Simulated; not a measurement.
# Co3O4 (Fd-3m): SCF with some post-processing in Python

The task is an SCF with some post-processing, for Co3O4 (Fd-3m).

The COD entry's cell or inner coordinates are ideal or old and differ from later refinements, so a difference from it is no clean test against experiment.

Computed with an electronic-structure code, driven from Python. Level of theory: DFT PBEsol, plane waves, PAW.

## Step 1: The system

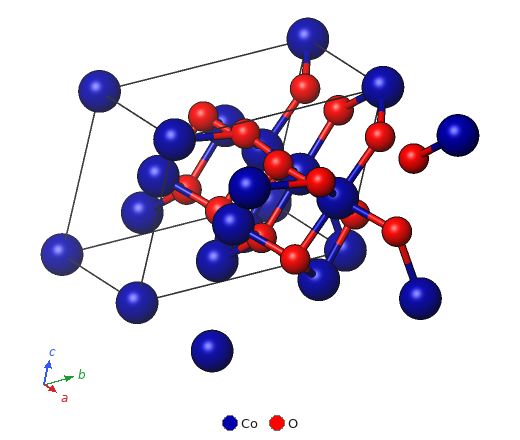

The starting structure, viewed slightly off an axis; cobalt blue, oxygen red. 2×1×1 cells are drawn. Atoms on cell faces are repeated.

The script holds or builds the structure itself.

## Step 2: Script

co3o4.py reads:

```python
"""Bonding analysis of Co3O4."""

from pathlib import Path
import warnings

import dft as az
import numpy as np
from pymatgen.core import Structure

warnings.simplefilter("ignore", az.DeckWarning)

system = (
    az.Lattice.from_parameters(5.702816, 5.702816, 5.702816, alpha=60.0, beta=60.0, gamma=60.0)
    .atom("Co", (0.625, 0.625, 0.625), moment=2.5)
    .atom("Co", (0.125, 0.625, 0.625), moment=-2.5)
    .atom("Co", (0.625, 0.625, 0.125), moment=2.5)
    .atom("Co", (0.625, 0.125, 0.625), moment=-2.5)
    .atom("Co", (0.0, 0.0, 0.0), moment=2.5)
    .atom("Co", (0.25, 0.25, 0.25), moment=-2.5)
    .atom("O", (0.388, 0.388, 0.388))
    .atom("O", (0.414, 0.862, 0.862))
    .atom("O", (0.388, 0.388, 0.836))
    .atom("O", (0.862, 0.414, 0.862))
    .atom("O", (0.836, 0.388, 0.388))
    .atom("O", (0.862, 0.862, 0.862))
    .atom("O", (0.388, 0.836, 0.388))
    .atom("O", (0.862, 0.862, 0.414))
)

setup = (
    system.calculation()
    .functional("pbesol")
    .basis(420)
    .kpoints(6, 6, 6)
    .occupations(az.OccupationsMethod.FERMI_DIRAC, width=0.1)
    .spin("collinear")
    .compute(density_of_states={"energy_step": 0.05, "projected": True}, potential_components=True)
)
out = setup.run(threads=1, pin="off")
summary = out.report

for key in ("converged", "n_iterations", "n_electrons", "n_kpoints", "n_pw", "n_symmetry_ops", "free_energy_ev", "fermi_energy_ev"):
    print(f"{key:18s} {summary[key]}")

print("site moments (muB):", [round(m, 2) for m in summary["site_moments_mub"]])
print("electrons up, down:", [round(n, 3) for n in summary["spin_occupation_sums"]])

final = Structure(out.lattice.cell_ang, [s.symbol for s in out.lattice.sites], [s.position_frac for s in out.lattice.sites])
print(final)

dos = out.density_of_states()
energy = np.asarray(dos.energies_ev) - dos.fermi_ev
projected = out.projected_density_of_states()
# electrons in each projected shell, from the curves below the Fermi level
step = energy[1] - energy[0]
for index, site in enumerate(projected.sites):
    for shell in site.shells:
        curve = sum(np.sum(part.g_bin_mean_per_ev, axis=0) for part in shell.curves)
        print(f"site {index} {site.species:2s} {shell.label:3s} filled {curve[energy <= 0].sum() * step:7.3f}  at E_F {np.interp(0, energy, curve):7.3f} /eV")

folder = Path(out.write_results("parts"))
text = (folder / "v_comp_z.tsv").read_text().splitlines()
rows = np.array([line.split() for line in text if not line.startswith("#")], dtype=float)
print(text[0])
print(np.array2string(rows[:: max(len(rows) // 12, 1)], precision=3, suppress_small=True))
```

## Step 3: What the engine is handed

The engine receives this input:

```yaml
crystal:
  lattice:
    a: 5.702816
    b: 5.702816
    c: 5.702816
    alpha: 60.0
    beta: 60.0
    gamma: 60.0
  atoms:
    - { symbol: Co, position: [0.625, 0.625, 0.625], spin: 2.5 }
    - { symbol: Co, position: [0.125, 0.625, 0.625], spin: -2.5 }
    - { symbol: Co, position: [0.625, 0.625, 0.125], spin: 2.5 }
    - { symbol: Co, position: [0.625, 0.125, 0.625], spin: -2.5 }
    - { symbol: Co, position: [0.0, 0.0, 0.0], spin: 2.5 }
    - { symbol: Co, position: [0.25, 0.25, 0.25], spin: -2.5 }
    - { symbol: O, position: [0.388, 0.388, 0.388] }
    - { symbol: O, position: [0.414, 0.862, 0.862] }
    - { symbol: O, position: [0.388, 0.388, 0.836] }
    - { symbol: O, position: [0.862, 0.414, 0.862] }
    - { symbol: O, position: [0.836, 0.388, 0.388] }
    - { symbol: O, position: [0.862, 0.862, 0.862] }
    - { symbol: O, position: [0.388, 0.836, 0.388] }
    - { symbol: O, position: [0.862, 0.862, 0.414] }
basis:
  ecutwfc: 420.0
kpoints:
  mp_grid:
    grid: [6, 6, 6]
hamiltonian:
  xc: pbesol
magnetization:
  spin_polarized: true
scf:
  occupations:
    method: fermi_dirac
    width: 0.1
output:
  write_potential_components: true
  dos:
    de: 0.05
    projected: true
```

## Step 4: Running it

The run is started by

```console
$ python co3o4.py
```

Output:

```text
converged          True
n_iterations       17
n_electrons        150.0
n_kpoints          46
n_pw               2637
n_symmetry_ops     4
free_energy_ev     -35039.1211160919
fermi_energy_ev    12.741484653151533
site moments (muB): [-0.0, 0.0, -0.0, 0.0, 2.07, -2.07, -0.06, 0.06, -0.06, 0.06, -0.06, 0.06, -0.06, 0.06]
electrons up, down: [75.0, 75.0]
Full Formula (Co6 O8)
Reduced Formula: Co3O4
abc   :   5.702816   5.702816   5.702816
angles:  60.000000  60.000000  60.000000
pbc   :       True       True       True
Sites (14)
  #  SP        a      b      c
---  ----  -----  -----  -----
  0  Co    0.625  0.625  0.625
  1  Co    0.125  0.625  0.625
  2  Co    0.625  0.625  0.125
  3  Co    0.625  0.125  0.625
  4  Co    0      0      0
  5  Co    0.25   0.25   0.25
  6  O     0.388  0.388  0.388
  7  O     0.414  0.862  0.862
  8  O     0.388  0.388  0.836
  9  O     0.862  0.414  0.862
 10  O     0.836  0.388  0.388
 11  O     0.862  0.862  0.862
 12  O     0.388  0.836  0.388
 13  O     0.862  0.862  0.414
site 0 Co 3S  filled   1.988  at E_F   0.000 /eV
site 0 Co 4S  filled   0.469  at E_F   0.000 /eV
site 0 Co 3P  filled   5.997  at E_F   0.000 /eV
site 0 Co 3D  filled   7.516  at E_F   0.000 /eV
site 1 Co 3S  filled   1.988  at E_F   0.000 /eV
site 1 Co 4S  filled   0.469  at E_F   0.000 /eV
site 1 Co 3P  filled   5.997  at E_F   0.000 /eV
site 1 Co 3D  filled   7.516  at E_F   0.000 /eV
site 2 Co 3S  filled   1.988  at E_F   0.000 /eV
site 2 Co 4S  filled   0.469  at E_F   0.000 /eV
site 2 Co 3P  filled   5.997  at E_F   0.000 /eV
site 2 Co 3D  filled   7.516  at E_F   0.000 /eV
site 3 Co 3S  filled   1.988  at E_F   0.000 /eV
site 3 Co 4S  filled   0.469  at E_F   0.000 /eV
site 3 Co 3P  filled   5.997  at E_F   0.000 /eV
site 3 Co 3D  filled   7.516  at E_F   0.000 /eV
site 4 Co 3S  filled   1.993  at E_F   0.000 /eV
site 4 Co 4S  filled   0.466  at E_F   0.000 /eV
site 4 Co 3P  filled   5.996  at E_F   0.000 /eV
site 4 Co 3D  filled   7.454  at E_F   0.000 /eV
site 5 Co 3S  filled   1.993  at E_F   0.000 /eV
site 5 Co 4S  filled   0.466  at E_F   0.000 /eV
site 5 Co 3P  filled   5.996  at E_F   0.000 /eV
site 5 Co 3D  filled   7.454  at E_F   0.000 /eV
site 6 O  2S  filled   1.799  at E_F   0.000 /eV
site 6 O  2P  filled   4.908  at E_F   0.000 /eV
site 7 O  2S  filled   1.799  at E_F   0.000 /eV
site 7 O  2P  filled   4.908  at E_F   0.000 /eV
site 8 O  2S  filled   1.799  at E_F   0.000 /eV
site 8 O  2P  filled   4.908  at E_F   0.000 /eV
site 9 O  2S  filled   1.799  at E_F   0.000 /eV
site 9 O  2P  filled   4.908  at E_F   0.000 /eV
site 10 O  2S  filled   1.799  at E_F   0.000 /eV
site 10 O  2P  filled   4.908  at E_F   0.000 /eV
site 11 O  2S  filled   1.799  at E_F   0.000 /eV
site 11 O  2P  filled   4.908  at E_F   0.000 /eV
site 12 O  2S  filled   1.799  at E_F   0.000 /eV
site 12 O  2P  filled   4.908  at E_F   0.000 /eV
site 13 O  2S  filled   1.799  at E_F   0.000 /eV
site 13 O  2P  filled   4.908  at E_F   0.000 /eV
# z_ang	v_loc[eV]	v_h[eV]	v_xc_up[eV]	v_xc_dn[eV]
[[  0.     20.885 -13.381 -11.529 -11.276]
 [  0.428  23.741 -16.847 -10.502 -10.359]
 [  0.855  23.942 -17.24  -10.258 -10.324]
 [  1.283  22.313 -14.803 -10.857 -11.151]
 [  1.711  16.301 -10.382 -12.325 -12.444]
 [  2.139   8.51   -4.567 -13.231 -13.288]
 [  2.566   1.979   2.992 -13.001 -13.099]
 [  2.994 -10.953  15.612 -12.483 -12.541]
 [  3.422 -28.977  31.162 -12.654 -12.691]
 [  3.849 -24.002  26.918 -12.571 -12.522]
 [  4.277  -5.587  10.537 -12.693 -12.62 ]
 [  4.705   4.356   0.199 -13.252 -13.154]
 [  5.133  11.     -6.718 -13.124 -13.075]
 [  5.56   18.768 -11.914 -11.989 -11.802]]
```

It took 2.1 min on 1 thread of Intel Xeon 6975P-C (Granite Rapids), shared host; peak memory 1.2 GiB.

## Step 5: Size and end state of the run

The report of the run holds:

```
             item         value
SCF cycles in all            17
  k-points solved            46
      plane waves          2637
            bands            99
valence electrons           150
 free energy (eV)  -35039.12112
 Fermi level (eV)        12.741
```

## Step 6: What came out

```
              quantity                                value
           free energy  -35039.1211 eV (-2502.7944 eV/atom)
moment, net / absolute              0.00 / 5.22 μB per cell
```

The run converged in 17 cycles. Caveats:
- Other magnetic orders than the one started from may lie lower.
- An absolute Fermi energy rests on an arbitrary zero of the periodic potential and has no direct meaning.
- Projections exist only for the shells that the potentials hold, and samples at single energies can miss narrow peaks.
- Of the deposited cell: the entry's cell lengths or inner coordinates differ somewhat from later room-temperature determinations.
- An opening on this mesh may only mean that it misses a point where bands touch.
- The crystal has a gap of about 0.20 eV on the mesh; bins of finite width blur the band edges.
- Without a Hubbard U or exact exchange, semilocal functionals often make such 3d compounds metallic or too weakly gapped.
- The density of states is complete only as far up as bands were computed.
